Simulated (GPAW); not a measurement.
## Dielectric function and optical constants of C

Aim: the dielectric function of C, and the optical constants that follow from it.

Main program and level: GPAW 26.7.0; DFT, PBE, plane-wave PAW (GPAW data sets), scalar-relativistic, RPA, optical limit.

### Step 1. The starting structure

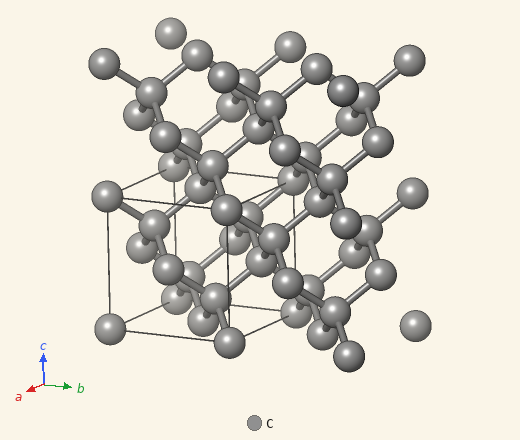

The cell as given, slightly off an axis (carbon grey). 1×2×2 cells are drawn. This picture shows the conventional cell, with its axes. Bonds to atoms that aren't drawn are left out. Some periodic images of atoms are drawn too.

Coordinates:

```xyz
2
Lattice="0.0000 1.7834 1.7834 1.7834 0.0000 1.7834 1.7834 1.7834 0.0000" Properties=species:S:1:pos:R:3 pbc="T T T"
C     2.6751    2.6751    2.6751
C     1.7834    1.7834    1.7834
```

### Step 2. Dielectric function, RPA

Local fields let the induced charge screen the field inside the cell, which as a rule lowers ε, most along directions where the density is uneven.

df.py

```python
from gpaw.response.df import DielectricFunction

df = DielectricFunction('full.gpw', frequencies={'type': 'nonlinear', 'domega0': 0.03, 'omega2': 8},
                        ecut=50,
                        eta=0.15,
                        nbands=13,
                        txt='df.txt')
for direction in ['x', 'z']:
    df.get_dielectric_function(xc='RPA', direction=direction, filename=f'df_{direction}.csv')
```

Launch:

```
> OMP_NUM_THREADS=1 python df.py
```

Numbers of over 12 decimals in the logs are rounded to 6 here.

The program printed:

```text
Using integrator: PointIntegrator
NonLinearFrequencyDescriptor(from 0.000 to 64.253 eV, 496 points)
Nonperiodic BCs:  [False False False]
Using integrator: PointIntegrator
NonLinearFrequencyDescriptor(from 0.000 to 64.253 eV, 496 points)
Nonperiodic BCs:  [False False False]

Calculating chi0 body with:
    Ground state adapter containing:
    Number of spins: 1
    Number of kpoints: 4913
    Number of irreducible kpoints: 165
    Number of completely occupied states: 4
    Number of partially occupied states: 4

    Linear response parametrization:
    q_c: [0.0, 0.0, 0.0]
    Number of frequency points: 496
    Planewave cutoff: 50.0
    Number of bands: 13
    Number of planewaves: 15
    Broadening (eta): 0.15

Integrating chi0 body.

Symmetries of q_c:
    Direct symmetries (Uq -> q): 24
    Indirect symmetries (TUq -> q): 24
In total 48 allowed symmetries.

165 groups of equivalent kpoints. 96.641563% reduction.

Integral kind: spectral function

Calculating chi0 optical extensions with:
    Ground state adapter containing:
    Number of spins: 1
    Number of kpoints: 4913
    Number of irreducible kpoints: 165
    Number of completely occupied states: 4
    Number of partially occupied states: 4

    Linear response parametrization:
    Number of frequency points: 496
    Planewave cutoff: 50.0
    Number of bands: 13
    Number of planewaves: 15
    Broadening (eta): 0.15
Integrating chi0 head and wings.

Symmetries of q_c:
    Direct symmetries (Uq -> q): 24
    Indirect symmetries (TUq -> q): 24
In total 48 allowed symmetries.

165 groups of equivalent kpoints. 96.641563% reduction.

Integral kind: spectral function wings
```

Wall time 3.3 s (1 thread of Arm Neoverse V1, shared host); peak memory 0.16 GiB.

This step gave:

```
electronic dielectric constant ε∞, mean over x, y and z (by symmetry where fewer were run) : 5.777
main peak of Im epsilon, first axis                                                        : 11.07 eV
```

The Im ε, E ∥ x or z has structure finer than the step of the table below, so its rows give means over 1 eV, whole bins alone (the curve runs from 0 to 14.0 eV). Peaks (eV: height): 11.1: 21.5, 11.7: 21.6, 13.6: 9.16.

Values under the direct gap are tails of Lorentzian lines. Table of Im ε, E ∥ x or z by photon energy; means over each step:

| photon energy (eV) | Im ε, E ∥ x or z |
| --- | --- |
| 1 | 0.0133 |
| 2 | 0.0289 |
| 3 | 0.0505 |
| 4 | 0.0886 |
| 5 | 0.227 |
| 6 | 1.52 |
| 7 | 2.95 |
| 8 | 3.82 |
| 9 | 5.04 |
| 10 | 7.68 |
| 11 | 16.0 |
| 12 | 13.7 |
| 13 | 6.71 |

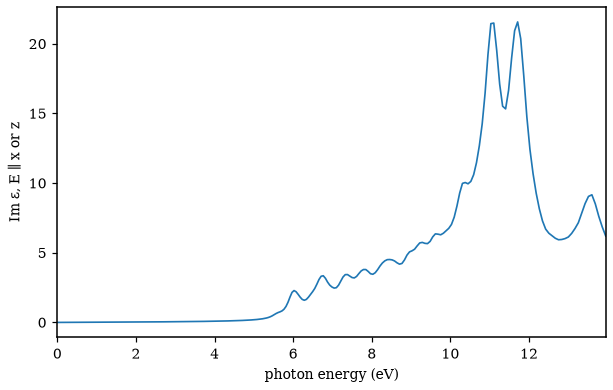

Im ε, E ∥ x or z, plotted against photon energy.

Re ε, E ∥ x or z against photon energy:

| photon energy (eV) | Re ε, E ∥ x or z |
| --- | --- |
| 0 | 5.78 |
| 1 | 5.82 |
| 2 | 5.96 |
| 3 | 6.21 |
| 4 | 6.65 |
| 5 | 7.49 |
| 6 | 8.69 |
| 7 | 8.15 |
| 8 | 8.53 |
| 9 | 9.38 |
| 10 | 10.9 |
| 11 | 9.88 |
| 12 | -8.56 |
| 13 | -1.50 |

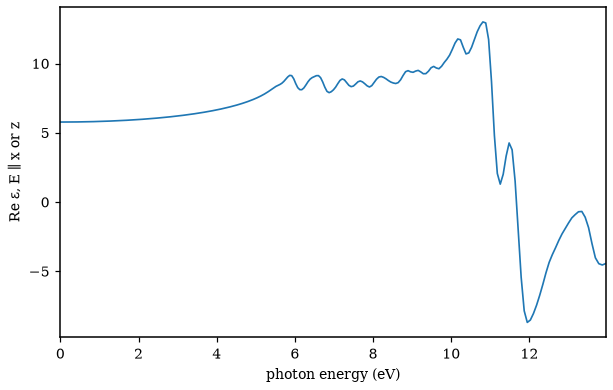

Re ε, E ∥ x or z, plotted against photon energy.

Reflectivity at normal incidence, E ∥ x or z against photon energy; read off at these points:

| photon energy (eV) | reflectivity at normal incidence, E ∥ x or z (%) |
| --- | --- |
| 0.00 | 17.0 |
| 0.50 | 17.0 |
| 1.00 | 17.1 |
| 1.50 | 17.3 |
| 2.00 | 17.5 |
| 2.50 | 17.9 |
| 3.00 | 18.3 |
| 3.50 | 18.8 |
| 4.00 | 19.5 |
| 4.50 | 20.4 |
| 5.00 | 21.6 |
| 5.50 | 23.6 |
| 6.00 | 25.3 |
| 6.50 | 26.0 |
| 7.00 | 24.5 |
| 7.50 | 25.8 |
| 8.00 | 26.3 |
| 8.50 | 27.8 |
| 9.00 | 29.7 |
| 9.50 | 31.1 |
| 10.00 | 33.7 |
| 10.50 | 37.7 |
| 11.00 | 49.4 |
| 11.10 | 51.7 |
| 11.50 | 47.8 |
| 12.00 | 63.2 |
| 12.50 | 54.2 |
| 13.00 | 40.4 |
| 13.50 | 45.0 |

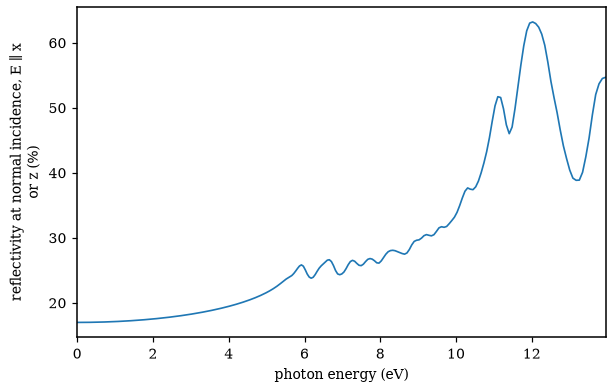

Reflectivity at normal incidence, E ∥ x or z against photon energy.

The Im ε, E ∥ x or z has structure finer than the step of the table below, so its rows give means over 1 eV, whole bins alone (the curve runs from 0 to 14.0 eV). Peaks (eV: height): without local fields 11.0: 22.7, 11.7: 21.5, 13.6: 9.05; with local fields 11.1: 21.5, 11.7: 21.6, 13.6: 9.16.

Values under the direct gap are tails of Lorentzian lines. Im ε, E ∥ x or z against photon energy; means over each step:

| photon energy (eV) | without local fields | with local fields |
| --- | --- | --- |
| 1 | 0.0140 | 0.0133 |
| 2 | 0.0303 | 0.0289 |
| 3 | 0.0531 | 0.0505 |
| 4 | 0.0935 | 0.0886 |
| 5 | 0.240 | 0.227 |
| 6 | 1.62 | 1.52 |
| 7 | 3.16 | 2.95 |
| 8 | 4.09 | 3.82 |
| 9 | 5.39 | 5.04 |
| 10 | 8.23 | 7.68 |
| 11 | 16.9 | 16.0 |
| 12 | 13.6 | 13.7 |
| 13 | 6.77 | 6.71 |

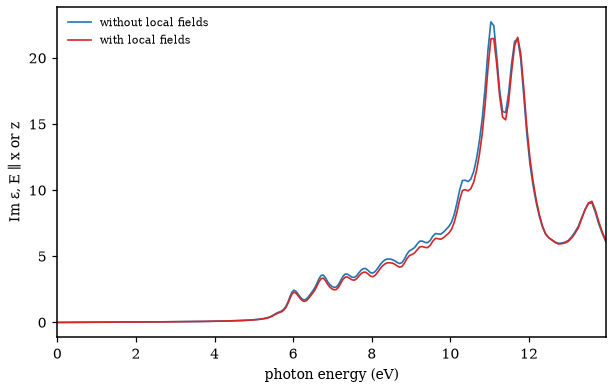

Im ε, E ∥ x or z against photon energy.

The loss function −Im 1/ε at q → 0, E ∥ x or z has structure finer than the step of the table below, so its rows give means over 1 eV, whole bins alone (the curve runs from 0 to 14.0 eV). Peaks (eV: height): 13.0: 0.154.

Values under the direct gap are tails of Lorentzian lines. Table of loss function −Im 1/ε at q → 0, E ∥ x or z by energy loss; means over each step:

| energy loss (eV) | loss function −Im 1/ε at q → 0, E ∥ x or z |
| --- | --- |
| 1 | 3.9e-4 |
| 2 | 8.1e-4 |
| 3 | 0.00130 |
| 4 | 0.00198 |
| 5 | 0.00383 |
| 6 | 0.0196 |
| 7 | 0.0363 |
| 8 | 0.0422 |
| 9 | 0.0454 |
| 10 | 0.0442 |
| 11 | 0.0468 |
| 12 | 0.0618 |
| 13 | 0.135 |

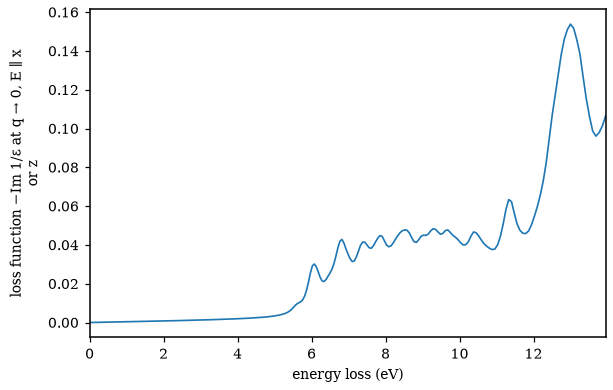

Loss function −Im 1/ε at q → 0, E ∥ x or z, plotted against energy loss.

At chosen wavelengths:

| wavelength (nm) | n | k | R (%) | 1/α |
| --- | --- | --- | --- | --- |
| 1550 | 2.41 | 0.002 | 17.1 | 57 µm |
| 1064 | 2.42 | 0.003 | 17.2 | 26 µm |
| 633 | 2.44 | 0.006 | 17.5 | 8.8 µm |
| 450 | 2.48 | 0.009 | 18.1 | 4.0 µm |
| 405 | 2.50 | 0.010 | 18.3 | 3.1 µm |
| 365 | 2.52 | 0.012 | 18.7 | 2.4 µm |
| 193 | 3.01 | 0.324 | 25.6 | 47 nm |

Below the direct gap, k and the depth come from the tails of the Lorentzian lines, not from transitions.

Rows near the edge hang on the gap, which this functional as a rule makes too small, and phonon-assisted absorption is left out.

### Step 3. Results

* electronic dielectric constant ε∞, mean over x, y and z (by symmetry where fewer were run) (RPA): 5.78
* main peak of Im epsilon, first axis: 11.1 eV

What this shows: At this level (PBE, RPA) C has ε∞ = 5.78 and n = 2.41 at 1550 nm, and Im ε peaks at 11.1 eV. Local fields change the static value along x from 5.92 to 5.78 (-2 %). Distinct maxima of Im ε, read by a parabola through the highest points, lie at 6.75 eV (3.4), 11.07 eV (22), 11.70 eV (22) and 13.57 eV (9.2). Excitons and phonon-assisted transitions are missing; PBE gaps are as a rule too small, which pulls the onset down and ε∞ up. The sum runs over mesh points, so small or evenly spaced maxima can still be ripples of the mesh.

[Machine, clock and banner lines and Python warnings are left out of the logs.]

[Logs are printed without paths, hosts, clocks, repeated set-up lines and the standing remarks that a program may print on its own settings, such as how far it seeks lower states.]

[Hosts, paths, dates, database ids (printed as entryN), source tags and the programs' standing remarks are cut or masked in the printed files.]
